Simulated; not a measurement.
# Sb: substituted relatives

The structure type of Sb is kept and its elements are changed: Sb → Ga; Sb → Cr. Wanted are volume, gap and formation energy of each.

Computed with an electronic-structure code (DFT PBEsol, scalar-relativistic, plane waves, PAW, unless a step's input says otherwise).

2 further runs of the same task are left out: 2 set aside as unsound or not needed. Runs told in other sessions of the task aren't counted.

## Step 1: The starting structure

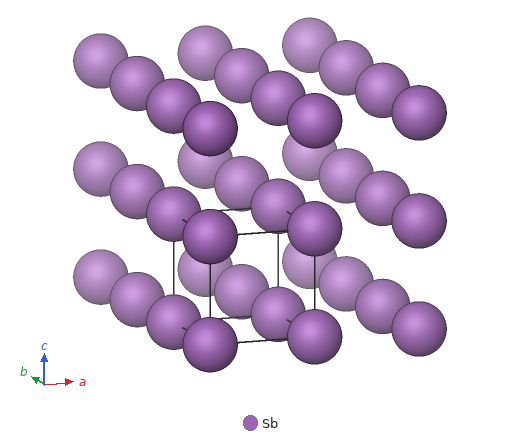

The starting structure, seen slightly off an axis (antimony purple). 2×3×2 cells are drawn. Atoms on the faces are drawn again on the opposite ones.

Coordinates:

```cif
data_structure
_symmetry_space_group_name_H-M 'P 1'
_symmetry_Int_Tables_number 1
_cell_length_a 3.0617
_cell_length_b 3.0617
_cell_length_c 3.0617
_cell_angle_alpha 90.000
_cell_angle_beta 90.000
_cell_angle_gamma 90.000
_cell_volume 28.70
loop_
_atom_site_label
_atom_site_type_symbol
_atom_site_fract_x
_atom_site_fract_y
_atom_site_fract_z
_atom_site_occupancy
Sb1 Sb 0.00000 0.00000 0.00000 1
```

This cell was relaxed beforehand with the same method: volume 28.70 Å³/atom, gap on the mesh none (metal).

## Step 2: The substitution Sb → Ga

Ga starts from the relaxed positions of Sb, with all lengths scaled by 0.916, a guess from tabulated radii.

## Step 3: Probe: one point at the start (Ga)

input.yaml reads:

```yaml
crystal:
  lattice:
    - [2.8050953843, 0.0, 0.0]
    - [0.0, 2.8050953843, 0.0]
    - [0.0, 0.0, 2.8050953843]
  atoms:
    - { symbol: Ga, position: [0.0, 0.0, 0.0] }
basis:
  ecutwfc: 420
kpoints:
  mp_grid: { grid: [6, 6, 6] }
hamiltonian:
  xc: pbesol
scf:
  occupations: { method: gaussian, width: 0.1 }
output:
  forces: true
  stress: true
  eigenvalues: true
```

The run is started by

```sh
$ dft run input.yaml --threads 1 --pin off --max-ram 2560MiB --backend cpu --events-out ev --progress --plain --runs-dir out
```

What it wrote, shortened:

```text
Warning: RAYON_NUM_THREADS=1 ignored (pool sized by the plan → 1); use --threads N
[...]
Pseudopotentials: kind: paw
Pseudopotential: Ga, paw, valence charge 13, recommended cutoff 420 eV (normal), Ga.paw
Functional definition: PBEsol
[...]
Crystal: 1 atoms, lattice volume = 22.072 Å³
Basis set: ecut = 420 eV, 437 PW (Γ), exchange–correlation on 40×40×40 points (8 copies of the dense FFT grid, shifted against one another)
Bands: 11, of which v1, the nominal top of the filled ones, is band 7 counted from 1 (6 counted from 0)
Symmetry: 48 space group operations
Space group: Pm-3m (ITA 221), of the structure as read, at distance tolerance 2.8e-5 Å
k-points: 20 of 216
[...]
SCF iter   1: F=—  HF=-3742.980167 eV  |F-HF|=—  |Δ(HF+E_count)|=         —  Δρ=2.34e-3  dr2=3.50e-4  ethr=1.77e-3  ⟨swp⟩=5.5  Hψ=1311  notcnv=0
[...]
SCF iter   6: F=-3742.979868 eV  HF=-3742.979868 eV  |F-HF|=2.69e-10  |Δ(HF+E_count)|=   4.33e-9  Δρ=1.36e-6  dr2=1.98e-10  ethr=6.45e-11  ⟨swp⟩=2.8  Hψ=806  notcnv=0
[...]
SCF converged after 6 iterations
Free energy (F): -3742.979868 eV
[...]
E sigma→0 (E₀):  -3742.977995 eV
Entropy (-TS):   -0.003745 eV (-3.745 meV/atom)
Fermi energy:    7.455990 eV
[...]
--- Forces (eV/Å), atoms counted from 1 ---
  atom   1  Ga    -0.00000000    -0.00000000     0.00000000
[...]
--- Stress (GPa, compression-positive) ---
       -4.677546       0.000000      -0.000000
        0.000000      -4.677546       0.000000
        0.000000       0.000000      -4.677546
  P = ⅓ Tr σ = -4.6775 GPa (-46.775 kbar)
--- Band table (eV; the first three rows and the last of 20) ---
  k-point 0: bands = ["-7.5151", "-7.5151", "-7.1044", "-7.1044", "-7.1044", "-2.5317", "15.7145", "15.7145", "15.7145", "18.6393", "18.6393"]
[...]
```

Wall time 0.53 s (1 thread of Arm Neoverse V2, shared host); peak memory 0.24 GiB.

Read-out: pressure -4.7 GPa, largest force 0.00 eV/Å, gap on this mesh none (metal). By this gap the next run takes a mesh of 14×14×14.

## Step 4: The relaxation (Ga)

Changes to input.yaml since step 3:

```diff
@@ -10,3 +10,3 @@
 kpoints:
-  mp_grid: { grid: [6, 6, 6] }
+  mp_grid: { grid: [14, 14, 14] }
 hamiltonian:
@@ -19 +19,6 @@
   eigenvalues: true
+relax:
+  adjacent_minimum: "off"
+  f_tol: 0.01
+  max_steps: 60
+  cell: { stress_tol: 0.1 }
```

The run is started by

```sh
$ dft run input.yaml --threads 1 --pin off --max-ram 2560MiB --backend cpu --events-out ev --progress --plain --runs-dir out
```

What it wrote:

```text
Warning: RAYON_NUM_THREADS=1 ignored (pool sized by the plan → 1); use --threads N
Engine: dft, aarch64-unknown-linux-gnu
[... 3 set-up lines as earlier in the session ...]
  exchange = pbesol_x
  correlation = pbesol_c
Crystal: 1 atoms, lattice volume = 22.072 Å³
Basis set: ecut = 420 eV, 437 PW (Γ), exchange–correlation on 40×40×40 points (8 copies of the dense FFT grid, shifted against one another)
Bands: 11, of which v1, the nominal top of the filled ones, is band 7 counted from 1 (6 counted from 0)
[... 2 set-up lines as earlier in the session ...]
k-points: 120 of 2744
Non-local potential: Ga, projectors of the file, l = 0: 2, l = 1: 2, l = 2: 3, l = 3: 1
PAW form: soft (Blöchl's): semilocal exchange-correlation on the pseudo side does not see the compensation charge
PAW frozen core: Ga, regenerated for the run's functional, and the local potential with it (the file was generated under x = pbe(κ = 0.804, μ = 0.2195149727645171), c = pbe(β = 0.06672455060314922))
PAW one-centre angular grid: Ga, 590 points (default); XC on 64 Gauss nodes
Initial density: superposition of atomic densities (neutral atoms: chi_scale 0, normalization atom), corrected by the library's trained network
Initial wavefunctions: pseudopotential atomic-orbital guess
Functional: x = pbesol(κ = 0.804, μ = 0.12345679012345678), c = pbesol(β = 0.046)
SCF iter   1: F=—  HF=-3743.048530 eV  |F-HF|=—  |Δ(HF+E_count)|=         —  Δρ=1.15e-3  dr2=2.04e-4  ethr=1.77e-3  ⟨swp⟩=5.1  Hψ=7807  notcnv=0
preconditioner: auto → none  [metal: Δε(μ)=0.046 eV  Ē_g=20.812 eV  σ=0.100 eV  W_gap=0.25  n_scr=6 (ndim 8)  ℏωp=28.5 eV  f_vac=0.000  D(μ)=0.67/eV (n_scr^D=6)  sad-step TF]
SCF iter   2: F=—  HF=-3743.048099 eV  |F-HF|=—  |Δ(HF+E_count)|=   4.31e-4  Δρ=4.77e-4  dr2=5.26e-5  ethr=1.57e-6  ⟨swp⟩=2.0  Hψ=2916  notcnv=0
SCF iter   3: F=—  HF=-3743.048097 eV  |F-HF|=—  |Δ(HF+E_count)|=   2.29e-6  Δρ=1.72e-4  dr2=6.71e-6  ethr=4.05e-7  ⟨swp⟩=1.3  Hψ=1408  notcnv=0
SCF iter   4: F=—  HF=-3743.048097 eV  |F-HF|=—  |Δ(HF+E_count)|=   6.05e-7  Δρ=8.13e-5  dr2=1.27e-6  ethr=5.16e-8  ⟨swp⟩=2.0  Hψ=1968  notcnv=0
iter 5 did not close the SCF: its close was put off for the readings that it lacked (scf_convergence_deferred on its scf_iter line)
SCF iter   5: F=-3743.048097 eV  HF=-3743.048097 eV  |F-HF|=7.57e-9  |Δ(HF+E_count)|=   5.33e-8  Δρ=1.56e-5  dr2=4.17e-8  ethr=9.80e-9  ⟨swp⟩=1.3  Hψ=1357  notcnv=0  defer=2
SCF iter   6: F=-3743.048097 eV  HF=-3743.048097 eV  |F-HF|=2.68e-11  |Δ(HF+E_count)|=  2.66e-10  Δρ=1.01e-6  dr2=1.87e-10  ethr=3.21e-10  ⟨swp⟩=2.8  Hψ=4605  notcnv=0
SCF 1 converged in 6 iterations: F = -3743.048097 eV  dr2 = 1.87e-10
relax step   1: F+E_penalty+E_count = -3743.04809715 eV  Δ(F+E_penalty+E_count) = +0.000e0 eV  max|allowed force component| = 0.000e0 eV/Å  Δτ_max = 0.0000 Å  P = -6.236 GPa  Ω = 22.072 Å³  (6 SCF iters, dr2 threshold 1.00e-7 eV, accepted)
Crystal: 1 atoms, lattice volume = 18.989 Å³
Basis set: ecut = 420 eV, 365 PW (Γ), exchange–correlation on 40×40×40 points (8 copies of the dense FFT grid, shifted against one another)
Initial density: handed on by an earlier stage of this run
Initial wavefunctions: those handed on with the density
iter 1 solved again at ethr=2.54e-5 eV; its pass at ethr=3.10e-3 eV (dr2=3.30e-3 eV) is discarded
SCF iter   1: F=—  HF=-3743.123169 eV  |F-HF|=—  |Δ(HF+E_count)|=         —  Δρ=4.48e-3  dr2=3.35e-3  ethr=2.54e-5  ⟨swp⟩=1.0  Hψ=10853  notcnv=0
preconditioner: auto → none  [metal: Δε(μ)=0.034 eV  Ē_g=21.798 eV  σ=0.100 eV  W_gap=0.19  n_scr=6 (ndim 8)  ℏωp=30.7 eV  f_vac=0.000  D(μ)=0.63/eV (n_scr^D=6)]
SCF iter   2: F=—  HF=-3743.122271 eV  |F-HF|=—  |Δ(HF+E_count)|=   8.98e-4  Δρ=2.00e-3  dr2=2.81e-4  ethr=2.54e-5  ⟨swp⟩=2.0  Hψ=2572  notcnv=0
SCF iter   3: F=—  HF=-3743.122200 eV  |F-HF|=—  |Δ(HF+E_count)|=   7.12e-5  Δρ=8.46e-4  dr2=8.84e-5  ethr=2.16e-6  ⟨swp⟩=2.0  Hψ=1983  notcnv=0
SCF iter   4: F=—  HF=-3743.122206 eV  |F-HF|=—  |Δ(HF+E_count)|=   6.51e-6  Δρ=1.45e-4  dr2=1.90e-6  ethr=6.80e-7  ⟨swp⟩=2.8  Hψ=2092  notcnv=0  defer=2
SCF iter   5: F=-3743.122207 eV  HF=-3743.122207 eV  |F-HF|=1.47e-9  |Δ(HF+E_count)|=   8.69e-7  Δρ=4.50e-6  dr2=1.44e-9  ethr=7.69e-10  ⟨swp⟩=3.5  Hψ=5367  notcnv=0
SCF 2 converged in 5 iterations: F = -3743.122207 eV  dr2 = 1.44e-9
relax step   2: F+E_penalty+E_count = -3743.12220697 eV  Δ(F+E_penalty+E_count) = -7.411e-2 eV  max|allowed force component| = 0.000e0 eV/Å  Δτ_max = 0.0000 Å  P = -0.621 GPa  Ω = 18.989 Å³  energy of the carried Pulay correction = +6.898e-4 eV  (5 SCF iters, dr2 threshold 1.00e-7 eV, accepted)
Crystal: 1 atoms, lattice volume = 18.701 Å³
iter 1 solved again at ethr=4.32e-7 eV; its pass at ethr=3.10e-3 eV (dr2=5.61e-5 eV) is discarded
SCF iter   1: F=—  HF=-3743.122695 eV  |F-HF|=—  |Δ(HF+E_count)|=         —  Δρ=5.45e-4  dr2=5.20e-5  ethr=4.32e-7  ⟨swp⟩=2.0  Hψ=10395  notcnv=0
preconditioner: auto → none  [metal: Δε(μ)=0.011 eV  Ē_g=22.003 eV  σ=0.100 eV  W_gap=0.06  n_scr=6 (ndim 8)  ℏωp=31.0 eV  f_vac=0.000  D(μ)=0.62/eV (n_scr^D=6)]
SCF iter   2: F=—  HF=-3743.122680 eV  |F-HF|=—  |Δ(HF+E_count)|=   1.54e-5  Δρ=2.39e-4  dr2=4.07e-6  ethr=4.00e-7  ⟨swp⟩=2.1  Hψ=1989  notcnv=0
SCF iter   3: F=—  HF=-3743.122679 eV  |F-HF|=—  |Δ(HF+E_count)|=   1.24e-6  Δρ=9.88e-5  dr2=1.22e-6  ethr=3.13e-8  ⟨swp⟩=2.0  Hψ=1920  notcnv=0
SCF iter   4: F=-3743.122679 eV  HF=-3743.122679 eV  |F-HF|=1.91e-8  |Δ(HF+E_count)|=   5.60e-8  Δρ=2.00e-5  dr2=3.09e-8  ethr=7.69e-10  ⟨swp⟩=2.6  Hψ=4971  notcnv=0
SCF 3 converged in 4 iterations: F = -3743.122679 eV  dr2 = 3.09e-8
relax step   3: F+E_penalty+E_count = -3743.12267860 eV  Δ(F+E_penalty+E_count) = -4.716e-4 eV  max|allowed force component| = 0.000e0 eV/Å  Δτ_max = 0.0000 Å  P = +0.191 GPa  Ω = 18.701 Å³  energy of the carried Pulay correction = +7.597e-4 eV  (4 SCF iters, dr2 threshold 1.00e-7 eV, accepted)
Crystal: 1 atoms, lattice volume = 18.765 Å³
iter 1 solved again at ethr=2.28e-8 eV; its pass at ethr=3.10e-3 eV (dr2=2.97e-6 eV) is discarded
SCF iter   1: F=—  HF=-3743.122703 eV  |F-HF|=—  |Δ(HF+E_count)|=         —  Δρ=1.21e-4  dr2=2.68e-6  ethr=2.28e-8  ⟨swp⟩=2.0  Hψ=10061  notcnv=0
preconditioner: auto → none  [metal: Δε(μ)=0.033 eV  Ē_g=21.995 eV  σ=0.100 eV  W_gap=0.18  n_scr=6 (ndim 8)  ℏωp=30.9 eV  f_vac=0.000  D(μ)=0.62/eV (n_scr^D=6)]
SCF iter   2: F=—  HF=-3743.122701 eV  |F-HF|=—  |Δ(HF+E_count)|=   1.23e-6  Δρ=4.26e-5  dr2=1.52e-7  ethr=2.06e-8  ⟨swp⟩=2.1  Hψ=1999  notcnv=0
SCF iter   3: F=-3743.122701 eV  HF=-3743.122701 eV  |F-HF|=2.26e-8  |Δ(HF+E_count)|=   9.90e-8  Δρ=1.91e-5  dr2=5.57e-8  ethr=6.99e-10  ⟨swp⟩=4.2  Hψ=4537  notcnv=0
SCF 4 converged in 3 iterations: F = -3743.122701 eV  dr2 = 5.57e-8
relax step   4: F+E_penalty+E_count = -3743.12270126 eV  Δ(F+E_penalty+E_count) = -2.267e-5 eV  max|allowed force component| = 0.000e0 eV/Å  Δτ_max = 0.0000 Å  P = +0.003 GPa  Ω = 18.765 Å³  energy of the carried Pulay correction = +7.441e-4 eV  (3 SCF iters, dr2 threshold 9.08e-8 eV, accepted)
Basis set: ecut = 420 eV, 365 PW (Γ), exchange–correlation on 36×36×36 points (8 copies of the dense FFT grid, shifted against one another)
Initial wavefunctions: pseudopotential atomic-orbital guess (no wavefunctions were taken with the density)
iter 1 solved again at ethr=4.16e-8 eV; its pass at ethr=3.10e-3 eV (dr2=5.41e-6 eV) is discarded
SCF iter   1: F=—  HF=-3743.122008 eV  |F-HF|=—  |Δ(HF+E_count)|=         —  Δρ=1.89e-4  dr2=2.24e-6  ethr=4.16e-8  ⟨swp⟩=2.6  Hψ=11019  notcnv=0
preconditioner: auto → none  [metal: Δε(μ)=0.033 eV  Ē_g=21.992 eV  σ=0.100 eV  W_gap=0.18  n_scr=6 (ndim 8)  ℏωp=30.9 eV  f_vac=0.000  D(μ)=0.62/eV (n_scr^D=6)]
SCF iter   2: F=—  HF=-3743.121994 eV  |F-HF|=—  |Δ(HF+E_count)|=   1.47e-5  Δρ=1.84e-4  dr2=2.64e-6  ethr=1.73e-8  ⟨swp⟩=2.0  Hψ=1938  notcnv=0
SCF iter   3: F=—  HF=-3743.121992 eV  |F-HF|=—  |Δ(HF+E_count)|=   1.34e-6  Δρ=2.69e-5  dr2=1.09e-7  ethr=1.73e-8  ⟨swp⟩=2.0  Hψ=2079  notcnv=0
SCF iter   4: F=—  HF=-3743.121995 eV  |F-HF|=—  |Δ(HF+E_count)|=   3.16e-6  Δρ=5.59e-6  dr2=2.86e-9  ethr=8.40e-10  ⟨swp⟩=2.0  Hψ=2096  notcnv=0
SCF iter   5: F=-3743.121995 eV  HF=-3743.121995 eV  |F-HF|=4.55e-13  |Δ(HF+E_count)|=  7.86e-10  Δρ=1.87e-7  dr2=2.80e-12  ethr=1.00e-12  ⟨swp⟩=3.0  Hψ=5149  notcnv=0
SCF 5 converged in 5 iterations: F = -3743.121995 eV  dr2 = 2.80e-12
relax step   5: F+E_penalty+E_count = -3743.12199537 eV  Δ(F+E_penalty+E_count) = +7.059e-4 eV  max|allowed force component| = 0.000e0 eV/Å  Δτ_max = 0.0000 Å  P = -0.007 GPa  Ω = 18.765 Å³  stress off target by 7.46e-3 GPa  SCF on the basis re-selected at this cell (its energy is not comparable with the rows above)  (5 SCF iters)
basis re-selected at this cell: Δ(F+E_penalty+E_count) = +7.059e-4 eV, ΔP = -0.010 GPa vs the last step (what re-selecting the basis moved, of the pressure what is left beyond the Pulay correction that the steps carried, after the strain that the cell walked since its last selection, with what the two solves' SCF thresholds leave and, on support functions, any second-order correction that the steps lacked; it is no measure of the basis error at this ecutwfc). The dense FFT grid was sized anew with the basis: this SCF ran on 18×18×18 points, the steps before it on 20×20×20, so part of this shift can come from that change (see relax.cell in the input reference). This SCF's stress stands 7.46e-3 GPa from its target on what of the cell is left free (relax.cell.stress_tol is 1.00e-1 GPa) and its largest allowed force component is 0.00e0 eV/Å (relax.f_tol is 1.00e-2 eV/Å): within both
SCF converged after 5 iterations
Free energy (F): -3743.121995 eV
Harris-Foulkes:  -3743.121995 eV  (|F-HF|=4.55e-13)
Internal energy: -3743.118873 eV  (E = F + TS)
E sigma→0 (E₀):  -3743.120434 eV
Entropy (-TS):   -0.003122 eV (-3.122 meV/atom)
Fermi energy:    9.350613 eV
--- Per-component energies (eV) ---
  E_band       = -39.173882
  E_kinetic    = 115.406472
  E_local      = -1822.783970  (includes V_loc(G=0)·N_el)
  E_nonlocal   = 423.159098
  E_hartree    = 854.528354
  E_xc         = -69.106386
  E_vxc        = -58.692391  (∫ρ·V_xc dr)
  E_paw        = -1946.014945  (= ΣΔE_a)
  E_vpaw       = -405.319717  (= ΣTr[D̂ρ^β])
  E_aug_tail   = -0.000136  (compensation charges beyond the density's cutoff)
  E_ewald      = -1299.170340
  E_core_change = 0.862978  (= ΣΔE_core)
  E_smearing   = -0.003122  (= −TS)
  E_closure    = 0.000000  (closes the sum)
  Σ components = -3743.121995   (vs F -3743.121995, Δ=0.00e0)
--- Forces (eV/Å), atoms counted from 1 ---
  atom   1  Ga    -0.00000000    -0.00000000     0.00000000
  max |Σ_I F_I| component: 8.73e-33 eV/Å
--- Stress (GPa, compression-positive) ---
       -0.007455      -0.000000      -0.000000
       -0.000000      -0.007455       0.000000
       -0.000000       0.000000      -0.007455
  P = ⅓ Tr σ = -0.0075 GPa (-0.075 kbar)
--- Band table (eV; the first three rows and the last of 120) ---
  k-point 0: bands = ["-5.7904", "-5.7904", "-5.1850", "-5.1850", "-5.1850", "-1.6610", "18.7564", "18.7564", "18.7564", "21.5926", "21.5926"]
  k-point 1: bands = ["-5.7881", "-5.7705", "-5.1934", "-5.1934", "-5.1843", "-1.5523", "17.0989", "18.8712", "18.8712", "21.6823", "22.7863"]
  k-point 2: bands = ["-5.7814", "-5.7159", "-5.2168", "-5.2168", "-5.1823", "-1.2239", "14.6019", "19.2110", "19.2110", "21.9516", "23.6201"]
  k-point 119: bands = ["-5.5881", "-5.5881", "-5.5881", "-5.0192", "-5.0192", "12.1292", "12.1292", "12.1292", "13.9483", "17.7305", "17.7305"]
--- Relaxed structure (4 steps of the walk, 4 accepted, 1 SCFs on fresh bases) ---
  F+E_penalty+E_count = -3743.12199537 eV   max|allowed force component| = 0.000e0 eV/Å   (the final SCF, on the basis selected at the relaxed cell)
  cell:  # Å, volume = 18.7647 Å³
    - [2.6573409732904225, 4.975319023000358e-34, 1.0191379289049122e-33]
    - [4.975319023000358e-34, 2.6573409732904225, 0.0]
    - [1.0191379289049122e-33, 0.0, 2.6573409732904225]
  atoms:
    - { symbol: Ga, position: [0.0, 0.0, 0.0] }
```

Run time: 8.4 s. Hardware: 1 thread of Arm Neoverse V2, shared host; peak memory 0.3 GiB.

Relaxation path:

| step | E - E(step 1) (eV/cell) | largest force component (eV/Å) | pressure (GPa) | volume (Å³) |
| --- | --- | --- | --- | --- |
| 1 | 0.0000 | 0.0000 | -6.24 | 22.07 |
| 2 | -0.0741 | 0.0000 | -0.62 | 18.99 |
| 3 | -0.0746 | 0.0000 | 0.19 | 18.70 |
| 4 | -0.0746 | 0.0000 | 0.00 | 18.76 |
| 5 | -0.0739 | 0.0000 | -0.01 | 18.76 |

Step 1 is the start. Step 5 repeats the geometry before it on a plane-wave basis chosen anew for that cell, so its energy need not be comparable with the rows above.

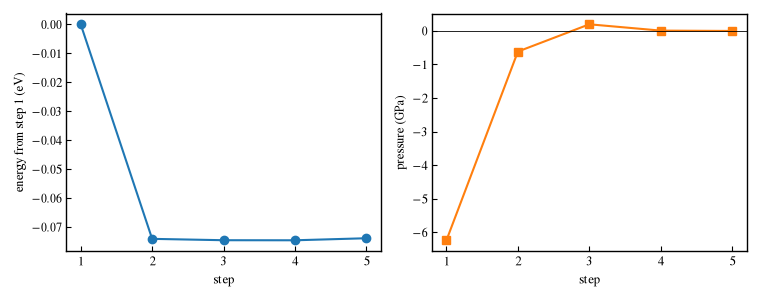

Energy and pressure along the relaxation.

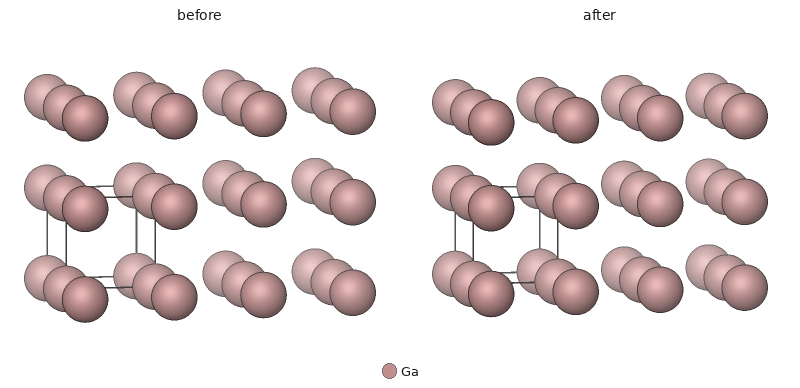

Before and after, at one scale.

|  | before | after | change |
| --- | --- | --- | --- |
| a (Å) | 2.805 | 2.657 | -5.3 % |
| b (Å) | 2.805 | 2.657 | -5.3 % |
| c (Å) | 2.805 | 2.657 | -5.3 % |
| volume (Å³/atom) | 22.07 | 18.76 | -15.0 % |
| shortest distance (Å) | 2.805 | 2.657 | -5.3 % |
| space group (0.01 Å) | Pm-3m | Pm-3m | same |

The run keeps the 48 symmetry operations of the start, so it could not have lowered the symmetry.

## Step 5: Relaxation repeated (Ga)

Changes to input.yaml since step 4:

```diff
@@ -2,5 +2,5 @@
   lattice:
-    - [2.8050953843, 0.0, 0.0]
-    - [0.0, 2.8050953843, 0.0]
-    - [0.0, 0.0, 2.8050953843]
+    - [2.6573409733, 0.0, 0.0]
+    - [0.0, 2.6573409733, 0.0]
+    - [0.0, 0.0, 2.6573409733]
   atoms:
@@ -10,3 +10,3 @@
 kpoints:
-  mp_grid: { grid: [14, 14, 14] }
+  mp_grid: { grid: [16, 16, 16] }
 hamiltonian:
```

The run is started by

```sh
$ dft run input.yaml --threads 1 --pin off --max-ram 2560MiB --backend cpu --events-out ev --progress --plain --runs-dir out
```

What it wrote, shortened:

```text
Warning: RAYON_NUM_THREADS=1 ignored (pool sized by the plan → 1); use --threads N
[...]
[... 3 set-up lines as earlier in the session ...]
[...]
Crystal: 1 atoms, lattice volume = 18.765 Å³
Basis set: ecut = 420 eV, 365 PW (Γ), exchange–correlation on 36×36×36 points (8 copies of the dense FFT grid, shifted against one another)
Bands: 11, of which v1, the nominal top of the filled ones, is band 7 counted from 1 (6 counted from 0)
[... 1 set-up line as earlier in the session ...]
Space group: Pm-3m (ITA 221), of the structure as read, at distance tolerance 2.7e-5 Å
k-points: 165 of 4096
[...]
SCF iter   1: F=—  HF=-3743.117260 eV  |F-HF|=—  |Δ(HF+E_count)|=         —  Δρ=2.01e-3  dr2=2.52e-4  ethr=1.77e-3  ⟨swp⟩=5.1  Hψ=10824  notcnv=0
[...]
Entropy (-TS):   -0.001643 eV (-1.643 meV/atom)
Fermi energy:    9.318612 eV
[...]
--- Forces (eV/Å), atoms counted from 1 ---
  atom   1  Ga    -0.00000000    -0.00000000     0.00000000
[...]
--- Stress (GPa, compression-positive) ---
        0.030733       0.000000      -0.000000
        0.000000       0.030733       0.000000
       -0.000000       0.000000       0.030733
  P = ⅓ Tr σ = 0.0307 GPa (0.307 kbar)
--- Band table (eV; the first three rows and the last of 165) ---
  k-point 0: bands = ["-5.8119", "-5.8119", "-5.2094", "-5.2094", "-5.2094", "-1.6730", "18.7139", "18.7139", "18.7139", "21.5513", "21.5513"]
[...]
--- Relaxed structure (2 steps of the walk, 2 accepted, 1 SCFs on fresh bases) ---
  F+E_penalty+E_count = -3743.11693709 eV   max|allowed force component| = 0.000e0 eV/Å   (the final SCF, on the basis selected at the relaxed cell)
  cell:  # Å, volume = 18.8052 Å³
    - [2.65924877372254, 2.407412430484045e-35, -1.6049416203226965e-35]
    - [8.024708101613482e-36, 2.65924877372254, 0.0]
    - [-1.6049416203226965e-35, 0.0, 2.65924877372254]
  atoms:
    - { symbol: Ga, position: [0.0, 0.0, 0.0] }
```

Wall time 6.4 s (1 thread of Arm Neoverse V2, shared host); peak memory 0.31 GiB.

Step by step:

| step | E - E(step 1) (eV/cell) | largest force component (eV/Å) | pressure (GPa) | volume (Å³) |
| --- | --- | --- | --- | --- |
| 1 | 0.0000 | 0.0000 | 0.16 | 18.76 |
| 2 | 0.0000 | 0.0000 | 0.03 | 18.81 |
| 3 | 0.0000 | 0.0000 | 0.03 | 18.81 |

Step 1 is the start. Step 3 repeats the geometry before it on a plane-wave basis chosen anew for that cell, so its energy need not be comparable with the rows above.

|  | before | after | change |
| --- | --- | --- | --- |
| a (Å) | 2.657 | 2.659 | +0.1 % |
| b (Å) | 2.657 | 2.659 | +0.1 % |
| c (Å) | 2.657 | 2.659 | +0.1 % |
| volume (Å³/atom) | 18.76 | 18.81 | +0.2 % |
| shortest distance (Å) | 2.657 | 2.659 | +0.1 % |
| space group (0.01 Å) | Pm-3m | Pm-3m | same |

The run keeps the 48 symmetry operations of the start, so it could not have lowered the symmetry.

## Step 6: Swap Sb → Cr

Cr starts from the relaxed positions of Sb, with all lengths scaled by 1.000, a guess from tabulated radii. Atoms that may carry a moment start with parallel spins.

(Continued in part 2 of 2.)
